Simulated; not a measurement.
# La_Li in LiF (Fm-3m): charge-transition levels and formation energies

Charge states of La_Li in LiF (Fm-3m), set against the band edges. Model: a cell of 54 host atoms with 1 Li taken out and 1 La put in.

Program: an electronic-structure code. Level of theory: place-levels on PBEsol runs: charge-transition levels and formation energies with image-charge correction and potential alignment at the atomic sites; PAW set soft_1. Results are calculated unless marked as measured.

## Step 1: The structure

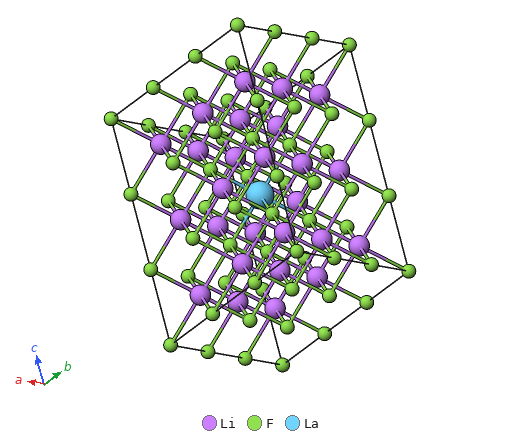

The starting structure, seen slightly off an axis (lithium purple, fluorine green, lanthanum blue). Bonds to atoms that aren't drawn are left out. Some periodic images of atoms are drawn too.

The cell holds 54 atoms: 26 Li, 27 F and 1 La. Cell: a = 8.499 Å, b = 8.499 Å, c = 8.499 Å, α = 60.0°, β = 60.0°, γ = 60.0°. It derives from LiF (space group Fm-3m). Nearest the centre at fractional (0.667, 0.667, 0.333): La51 at 0.00 Å, F28 at 2.00 Å, F34 at 2.00 Å, F32 at 2.00 Å, F44 at 2.00 Å, F46 at 2.00 Å, F50 at 2.00 Å, Li13 at 2.83 Å.

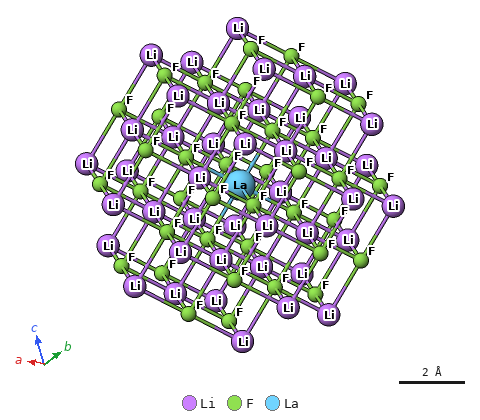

The atoms within 5 Å of the centre.

Coordinates:

```xyz
54
Lattice="0.0000 6.0099 6.0099 6.0099 0.0000 6.0099 6.0099 6.0099 0.0000" Properties=species:S:1:pos:R:3 pbc="T T T"
Li    0.0000    0.0000    0.0000
F     2.0033    2.0033    2.0033
Li    2.0033    2.0033    0.0000
F     4.0066    4.0066    2.0033
Li    4.0066    4.0066    0.0000
F     6.0099    6.0099    2.0033
Li    2.0033    0.0000    2.0033
F     4.0066    2.0033    4.0066
Li    4.0066    2.0033    2.0033
F     6.0099    4.0066    4.0066
Li    6.0099    4.0066    2.0033
F     8.0132    6.0099    4.0066
Li    4.0066    0.0000    4.0066
F     6.0099    2.0033    6.0099
Li    6.0099    2.0033    4.0066
F     8.0132    4.0066    6.0099
Li    8.0132    4.0066    4.0066
F    10.0165    6.0099    6.0099
Li    0.0000    2.0033    2.0033
F     2.0033    4.0066    4.0066
Li    2.0033    4.0066    2.0033
F     4.0066    6.0099    4.0066
Li    4.0066    6.0099    2.0033
F     6.0099    8.0132    4.0066
Li    2.0033    2.0033    4.0066
F     4.0066    4.0066    6.0099
Li    4.0066    4.0066    4.0066
F     6.0099    6.0099    6.0099
Li    6.0099    6.0099    4.0066
F     8.0132    8.0132    6.0099
Li    4.0066    2.0033    6.0099
F     6.0099    4.0066    8.0132
Li    6.0099    4.0066    6.0099
F     8.0132    6.0099    8.0132
Li    8.0132    6.0099    6.0099
F    10.0165    8.0132    8.0132
Li    0.0000    4.0066    4.0066
F     2.0033    6.0099    6.0099
Li    2.0033    6.0099    4.0066
F     4.0066    8.0132    6.0099
Li    4.0066    8.0132    4.0066
F     6.0099   10.0165    6.0099
Li    2.0033    4.0066    6.0099
F     4.0066    6.0099    8.0132
Li    4.0066    6.0099    6.0099
F     6.0099    8.0132    8.0132
Li    6.0099    8.0132    6.0099
F     8.0132   10.0165    8.0132
Li    4.0066    4.0066    8.0132
F     6.0099    6.0099   10.0165
La    6.0099    6.0099    8.0132
F     8.0132    8.0132   10.0165
Li    8.0132    8.0132    8.0132
F    10.0165   10.0165   10.0165
```

Screening for the image-charge correction: ε∞ = 2.09, ε0 = 9.46, from a response run on this crystal (DFPT, PBEsol) at that run's own cell.

The cell's shortest repeat is 8.5 Å.

## Step 2: What was run first

Levels follow from differences of total energies between charge states, each relaxed by itself.

Each atom starts 0.05 Å or so off its site in a random direction: a symmetric start keeps its symmetry, and would miss off-centre moves and Jahn–Teller distortions. Forces are taken at one point at (¼, ¼, ¼). The cell holds 1 electron more than the neutral one, with a uniform background that keeps it neutral on the whole. The electron count is odd, so at least one spin is unpaired; this run locks the moment at 1 μB.

The sampling was tested on the host first: at the k-points planned (1x1x1 shifted 0.25 0.25 0.25) its energy lies 0.006 eV an atom from the dense-mesh value, under the bound of 0.02 eV set for this test; that bounds the host's error, not the defect's.

One of the inputs; charge, spin and start change from state to state.

qm1_M1.relax/input.yaml reads:

```yaml
crystal:
  lattice:
    - [0.0, 2.00329385, 2.00329385]
    - [2.00329385, 0.0, 2.00329385]
    - [2.00329385, 2.00329385, 0.0]
  atoms:
    - { symbol: Li, position: [0.0, 0.0, 0.0] }
    - { symbol: F, position: [0.5, 0.5, 0.5] }
  supercell: [3, 3, 3]
  defects: [{ substitution: { at: 50, symbol: La } }]
total_charge: -1
basis:
  ecutwfc: 420
  xc_grid: 2
hamiltonian:
  xc: pbesol
  pseudopotentials: { kind: paw, paw: { folder: soft_1 }, xc_functional: pbe }
kpoints:
  mp_grid: { grid: [1, 1, 1], shift: [0.25, 0.25, 0.25] }
magnetization:
  spin_polarized: true
  initial_magnetization: 1
  spin_locking: { lock_magnetization: hard }
scf:
  occupations: { method: fixed }
  max_iter: 80
output:
  forces: true
  charged_corrections: { epsilon: 2.09, static_epsilon: 9.46 }
relax:
  f_tol: 0.02
  max_steps: 80
  random_displacement: { amplitude: 0.05, seed: 2956 }
checkpoint:
  write: "../qm1_M1.relax.run"
  compress: false
  write_wavefunctions: true
  write_every: 100000
```

Run with:

```
dft run input.yaml --threads 4 --pin off --max-ram 7536MiB --backend cpu --events-out ev --progress --plain --runs-dir out
```

Defect states can disperse in a cell of this size, so the energy is taken again at a 2×2×2 shifted mesh, on the relaxed structure.

The run of this state that the levels use, under PBEsol:

qm1_M1.point/input.yaml reads:

```yaml
crystal:
  checkpoint: "../qm1_M1.relax.run"
  host: checkpoint
total_charge: -1
basis:
  ecutwfc: 420
  xc_grid: 2
hamiltonian:
  xc: pbesol
  pseudopotentials: { kind: paw, paw: { folder: soft_1 }, xc_functional: pbe }
kpoints:
  mp_grid: { grid: [2, 2, 2], shift: [0.5, 0.5, 0.5] }
magnetization:
  spin_polarized: true
  initial_magnetization: 1
  spin_locking: { lock_magnetization: hard }
scf:
  occupations: { method: fermi_dirac, width: 0.01 }
  max_iter: 80
output:
  forces: true
  eigenvalues: true
  charged_corrections:
    epsilon: 2.09
    static_epsilon: 9.46
    defect_position: [0.666667, 0.666667, 0.333333]
  eigenstates: { localisation: true }
  populations: true
  efg: {}
checkpoint:
  read: "../qm1_M1.relax.run"
  write: "../qm1_M1.point.run"
  compress: false
  write_wavefunctions: false
  write_every: 100000
```

Relaxations under PBEsol at one point at (¼, ¼, ¼); times on 4 threads of Arm Neoverse V1, shared host:

| charge | moment (μB) | occupations | outcome | steps | largest displacement against the far atoms (Å) | time |
| --- | --- | --- | --- | --- | --- | --- |
| −1 | 1 | fixed | converged | 10 | 0.48 | 1.9 min |
| 0 | 0 | fixed | not converged | - | - | 20 s |
| 0 | 0 | fermi-dirac | converged | 11 | 0.45 | 55 s |
| +1 | 1 | fixed | converged | 8 | 0.33 | 86 s |
| +2 | 0 | fixed | converged | 5 | 0.23 | 26 s |
| 0 | 2 | fixed | converged | 9 | 0.41 | 1.8 min |

Single points under PBEsol at a 2×2×2 shifted mesh; times on 4 threads of Arm Neoverse V1, shared host:

| charge | moment (μB) | occupations | outcome | time |
| --- | --- | --- | --- | --- |
| −1 | 1 | fermi-dirac | converged | 84 s |
| 0 | 0 | fermi-dirac | converged | 31 s |
| +1 | 1 | fermi-dirac | converged | 66 s |
| +2 | 0 | fermi-dirac | converged | 27 s |
| 0 | 2 | fermi-dirac | converged | 73 s |

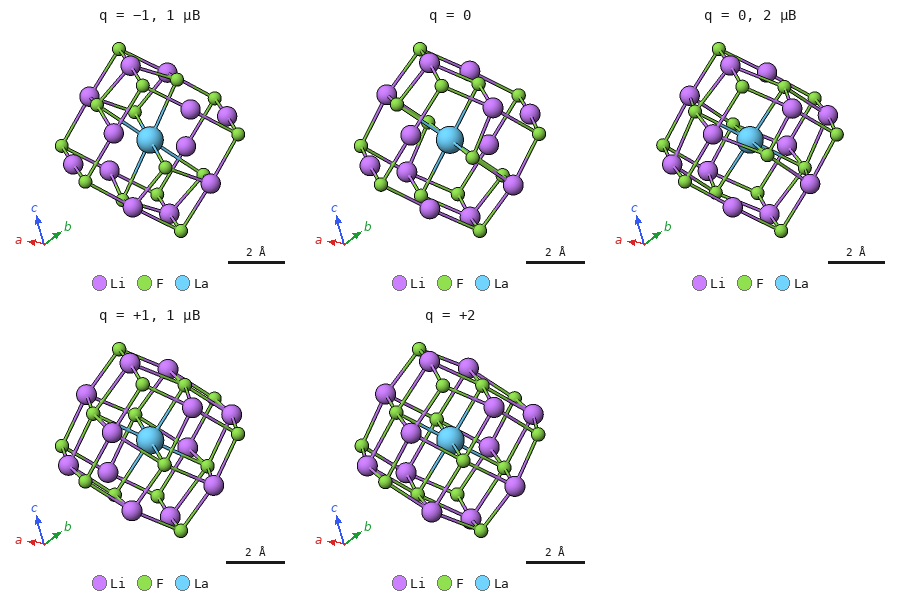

The structures near the centre after relaxation with PBEsol, by charge.

Distances (Å) from La51 to the nearest atoms after relaxation with PBEsol:

| charge | moment (μB) | 1. | 2. | 3. | 4. | 5. | 6. |
| --- | --- | --- | --- | --- | --- | --- | --- |
| −1 | 1 | F 2.38 | F 2.38 | F 2.38 | F 2.38 | F 2.39 | F 2.40 |
| 0 | 0 | F 2.30 | F 2.31 | F 2.31 | F 2.31 | F 2.31 | F 2.32 |
| 0 | 2 | F 2.34 | F 2.34 | F 2.34 | F 2.34 | F 2.34 | F 2.34 |
| +1 | 1 | F 2.28 | F 2.28 | F 2.28 | F 2.29 | F 2.29 | F 2.29 |
| +2 | 0 | F 2.23 | F 2.23 | F 2.23 | F 2.23 | F 2.23 | F 2.23 |

## Step 3: Placing the levels, PBEsol

A charged cell interacts with its images and the background, and its potential has another zero than the host's. place-levels removes the first by a point-charge model, screened by the static dielectric constant since the ions have relaxed around the charge, and the second by comparing potentials at atoms far from the defect.

The host is a run of the defect-free crystal in the same cutoffs, grids and k-points, so that basis and sampling errors cancel in part in the differences. The host is run in a cell of 2 atoms on a matching mesh. Its band edges are searched through the zone by a band path, so the gap is smaller than, or equal to, that on the mesh. Chemical potentials are energies per atom of Li (bcc) and La (dhcp), run with the same functional and cutoff.

levels.point.yaml reads:

```yaml
host:
  run: host.point.run
states: [qm1_M1.point.run, q0.point.run, qp1_M1.point.run, qp2.point.run, q0_M2.point.run]
geometry_from:
  qm1_M1.point.run: qm1_M1.relax.run
  q0.point.run: q0.relax_smeared.run
  qp1_M1.point.run: qp1_M1.relax.run
  qp2.point.run: qp2.relax.run
  q0_M2.point.run: q0_M2.relax.run
chemical_potentials:
  Li:
    energy: -202.997011
    dataset: <sha256 of the dataset>
  La:
    energy: -6161.471795
    dataset: "<sha256 of the dataset>"
epsilon: 2.09
static_epsilon: 9.46
vertical:
  - { from: qm1_M1.point.run, to: qm1_M1.point_neutral.run }
  - { from: qp1_M1.point.run, to: qp1_M1.point_neutral.run }
  - { from: qp2.point.run, to: qp2.point_neutral.run }
```

Run with:

```
dft place-levels levels.point.yaml -- --threads 4 --pin off --max-ram 7536MiB
```

Numbers of over 12 decimals in the logs are rounded to 6 here.

Output:

```text
[... repeated set-up lines and file paths are left out, and long positions are rounded to six places ...]
(+2/+1) 6.848 eV above the valence edge, 2.210 eV under the conduction edge
(+1/0) 7.745 eV above the valence edge, 1.312 eV under the conduction edge
(0/-1) 8.860 eV above the valence edge, 0.198 eV under the conduction edge
formation energy of charge +2: -6.635 eV with the Fermi level at the valence edge
formation energy of charge +1: +0.213 eV with the Fermi level at the valence edge
formation energy of charge 0: +7.958 eV with the Fermi level at the valence edge
formation energy of charge -1: +16.817 eV with the Fermi level at the valence edge
vertical -1 to 0: no energy, since no alignment is typed
  the change from vertical[0].from (qm1_M1.point.run) to vertical[0].to (qm1_M1.point_neutral.run): by its potential at epsilon 2.09 it stands at 0.665 0.665 0.334, with an rms radius of about 1.9 Å (1.2 1.2 0.9 Å across the planes of the cell's vectors); [...]
vertical +1 to 0: no energy, since no alignment is typed
  the change from vertical[1].from (qp1_M1.point.run) to vertical[1].to (qp1_M1.point_neutral.run): by its potential at epsilon 2.09 it stands at 0.663 0.665 0.331, with an rms radius of about 1.9 Å (1.1 1.1 1.1 Å across the planes of the cell's vectors); [...]
vertical +2 to 0: no energy, since no alignment is typed
  the change from vertical[2].from (qp2.point.run) to vertical[2].to (qp2.point_neutral.run): by its potential at epsilon 2.09 it stands at 0.667 0.668 0.332, with an rms radius of about 2.4 Å (1.4 1.4 1.4 Å across the planes of the cell's vectors); [...]
  edges by pbesol, gap 9.057 eV; the host is sampled to repeats of 17.00 Å
  the defect's cells are sampled to repeats of 17.00 Å, like sampling
[...]
charge 0: +0.000 eV for its dipole among its images, +0.000 omitted
  charge -1: -33117.8148 eV with its correction of -0.568 eV, at epsilon 9.46, aligned at sites: +0.8586 eV, mean over 21 atomic sites at or beyond 4.25 Å from the defect at [0.6667, 0.6667, 0.3333], with +0.000000 for the charge's moments and without [...]
  charge 0: states[1] (q0.point.run) stands 0.084 eV higher, with a moment of 0.00 μB against 2.00
  of states[3] (qp2.point.run): it parts from the run at its places by a charge that spreads by about 1.4 Å along one vector (1.2 Å or more is wide), by its potential at epsilon 2.09, taken for that of held ions (one typed too small widens it), where the cell [...]
  of states[2] (qp1_M1.point.run): its alignment with the host at atomic sites is doubtful: the cell is too small to show whether the defect's potential has decayed: take a larger one
  of states[4] (q0_M2.point.run): its alignment with the host at atomic sites is doubtful: the cell is too small to show whether the defect's potential has decayed: take a larger one
  of states[0] (qm1_M1.point.run): its alignment with the host at atomic sites is doubtful: the cell is too small to show whether the defect's potential has decayed: take a larger one
  of states[1] (q0.point.run): its alignment with the host at atomic sites is doubtful: the cell is too small to show whether the defect's potential has decayed: take a larger one
  vertical[0].to (qm1_M1.point_neutral.run): levels filled in part (TS 0.010 eV): its energy is of no whole electron's
  vertical[1].to (qp1_M1.point_neutral.run): levels filled in part (TS 0.003 eV): its energy is of no whole electron's
  of vertical[2].from (qp2.point.run): it parts from the run at its places by a charge that spreads by about 1.4 Å along one vector (1.2 Å or more is wide), by its potential at epsilon 2.09, taken for that of held ions (one typed too small widens it), where [...]
  vertical[2].to (qp2.point_neutral.run): levels filled in part (TS 0.011 eV): its energy is of no whole electron's
```

Wall time 0.53 s (4 threads of Arm Neoverse V1, shared host).

Levels between the charges placed, in eV above the valence top:

|  | gap (eV) | (+2/+1) | (+1/0) | (0/−1) |
| --- | --- | --- | --- | --- |
| PBEsol | 9.06 | 6.85 | 7.74 | 8.86 |

Corrections by state:

| charge | moment (μB) | image terms and alignment (eV) | band filling (eV) | ε used | over the lowest of its charge, as the program ranks them, band filling apart (eV) |
| --- | --- | --- | --- | --- | --- |
| +2 | 0.0 | 3.036 | - | 9.46 | 0.000 |
| +1 | 1.0 | 1.206 | - | 9.46 | 0.000 |
| 0 | 2.0 | 0.000 | - | - | 0.000 |
| −1 | 1.0 | -0.568 | - | 9.46 | 0.000 |
| 0 | 0.0 | 0.000 | - | - | 0.084 |

The charged structures listed were also run neutral, and place-levels reads from each pair, by the potential or the spins, how wide the charge is by which they differ; that can be the carrier of either run.

| charge | rms radius (Å) | spread where it is widest against the cell (Å) | wide from (Å) | reading |
| --- | --- | --- | --- | --- |
| +2 | 2.4 | 1.41 | 1.20 | wide |
| +1 | 1.9 | 1.12 | 1.20 | narrow |
| −1 | 1.9 | 1.19 | 1.20 | narrow |

The neutral runs of these pairs need not share the spin of the lowest neutral state, and very wide values only mean spread over the cell.

From the program's caveats on the states, each cut to its opening words:

- charge +2: it parts from the run at its places by a charge that spreads by about 1.4 Å along one vector (1.2 Å or more is wide), by its potential at epsilon 2.09, taken [...]
- charge +2, +1 (1 μB), 0 (2 μB), −1 (1 μB), 0: its alignment with the host at atomic sites is doubtful: the cell is too small to show whether the defect's potential has decayed: take a larger one

The host's formation energy from the elements is -2.957 eV per atom; it sets how far the chemical potentials can move.

Limit set by the element alone; other compounds of these elements are not counted. Chemical potentials from the elements' reference states: F 0.00 eV, Li -5.91 eV, La 0.00 eV. Formation energy by charge state (F-rich; gap 9.06 eV):

| charge | at valence top (eV) | at conduction bottom (eV) | correction included (eV) |
| --- | --- | --- | --- |
| +2 | -12.55 | 5.57 | 3.04 |
| +1 | -5.70 | 3.36 | 1.21 |
| 0 | 2.04 | 2.04 | 0.00 |
| −1 | 10.90 | 1.85 | -0.57 |

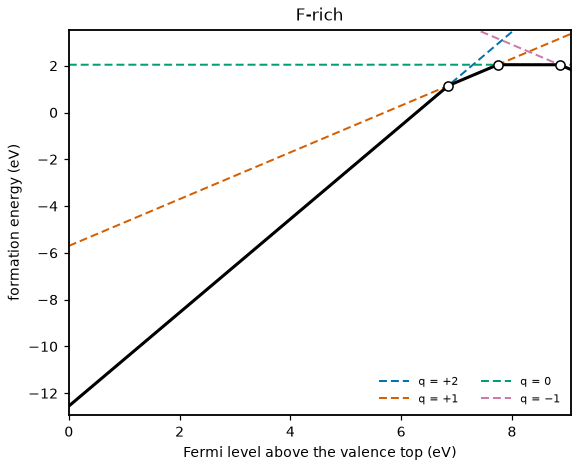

Formation energy against Fermi level; the thick line follows the lowest charge state and circles mark the transition levels.

Limit set by the element alone; other compounds of these elements are not counted. Chemical potentials from the elements' reference states: Li 0.00 eV, F -5.91 eV, La 0.00 eV. Formation energy by charge state (Li-rich; gap 9.06 eV):

| charge | at valence top (eV) | at conduction bottom (eV) | correction included (eV) |
| --- | --- | --- | --- |
| +2 | -6.63 | 11.48 | 3.04 |
| +1 | 0.21 | 9.27 | 1.21 |
| 0 | 7.96 | 7.96 | 0.00 |
| −1 | 16.82 | 7.76 | -0.57 |

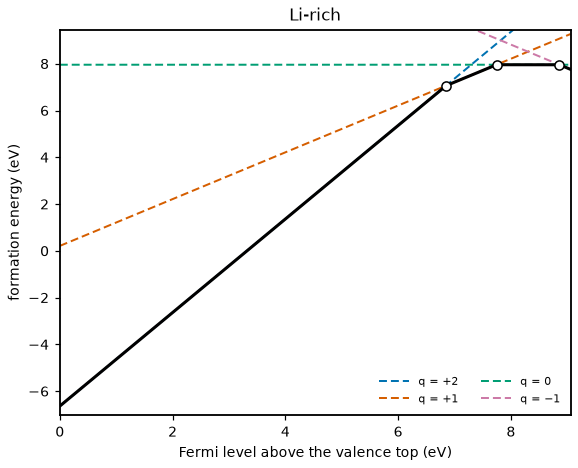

Formation energy against Fermi level; the thick line follows the lowest charge state and circles mark the transition levels.

Charge transition levels, in eV, zero at the valence-band top of the host:

|  | conduction bottom | valence top |
| --- | --- | --- |
| La_Li | 9.06 | 0.00 |

|  | level | energy (eV) |
| --- | --- | --- |
| La_Li | (+2/+1) | 6.85 |
| La_Li | (+1/0) | 7.75 |
| La_Li | (0/−1) | 8.86 |

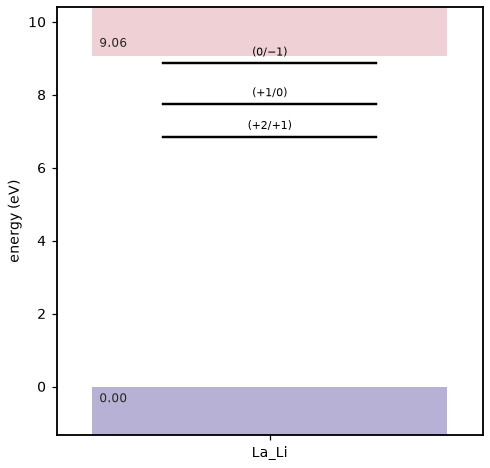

Charge transition levels. Shaded: valence and conduction bands.

## Step 4: What came out

```json
{
  "gap of the host": "9.06 eV (PBEsol)",
  "level (plus 2/plus 1)": "6.85 eV above the valence top",
  "level (plus 1/0)": "7.74 eV above the valence top",
  "level (0/minus 1)": "8.86 eV above the valence top",
  "lowest of the charges placed, just above the valence top (0.02 eV)": "+2",
  "lowest of the charges placed, just below the conduction bottom (0.02 eV)": "−1",
  "lowest formation energy at mid-gap of the charges run, F-rich": "-3.49 eV",
  "lowest formation energy at mid-gap of the charges run, Li-rich": "2.42 eV"
}
```

In words: Of the charges placed (−1, 0, +1 and +2), the lowest changes at 6.85 eV (+2/+1), 7.74 eV (+1/0) and 8.86 eV (0/−1) above the valence top, in a gap of 9.06 eV. (0/−1) lies nearer to a band edge than the share of the finite-size correction in it (0.57 eV), and that correction holds for a localised charge alone. Charges above +2 and below −1 were not placed, so these runs say nothing of levels that involve them. States placed: +2 at 0 μB; +1 at 1 μB; 0 at 2 μB and 0 μB; −1 at 1 μB. Other spin states or structures, where not listed, weren't placed. Corrections reach 3.0 eV, so the cell is small for these charges and their levels are rough. La is taken at its element; compounds, which aren't counted here, bound the chemical potentials and would shift these formation energies. The program doubts the alignment of potentials for at least one state, a sign that the cell is small. Limits: the images are only 8.5 Å apart; PBEsol makes the gap too small and tends to spread out bound carriers; where a gas molecule sets a chemical potential or the host's formation energy, its binding is uncorrected; spin–orbit coupling, which can matter with heavy atoms, is left out.

[Logs are printed without paths, hosts, clocks, repeated set-up lines and the standing remarks that a program may print on its own settings, such as how far it seeks lower states.]

[Hosts, paths, dates, database ids (printed as entryN), source tags and the programs' standing remarks are cut or masked in the printed files.]

[Where a table of states has a column of steps, it counts the stored structures, which are thinned; the runs took as many ionic steps or more.]

[A defect's name tells the site on which it was built; relaxed atoms can leave that site.]

[For some hosts the program warned that the k-mesh of the response run may be too coarse for force constants and the static dielectric constant; such warnings are not shown here.]
